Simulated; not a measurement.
# LaTe₃: crystal structure

LaTe₃ in the orthorhombic space group Cmcm, a = 4.335 Å, b = 25.836 Å and c = 4.343 Å. Cell and atoms were relaxed with LDA.

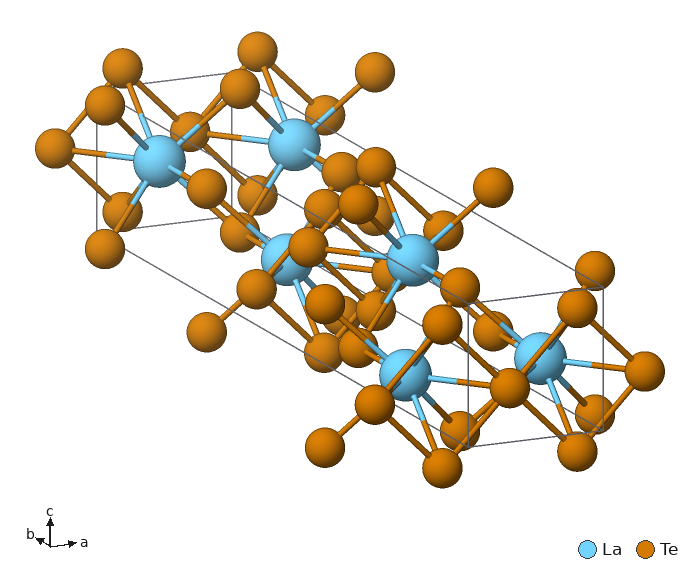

Thin lines mark the conventional cell. Atoms beyond the cell are drawn where they complete the neighbours of those inside.

Each La has nine Te neighbours, four at 3.20 Å and five at 3.29–3.36 Å. The bonds drawn link the atoms into layers; none run from one layer to the next.

With 4 formula units in a cell of 486.3 Å³ the density is 7.13 g/cm³.

The run (cell relaxation, LDA, LaTe3, 8 atoms, k-mesh 10×10×10, cutoff 420 eV) took 4 min on 4 threads of Arm Neoverse V2, shared host.
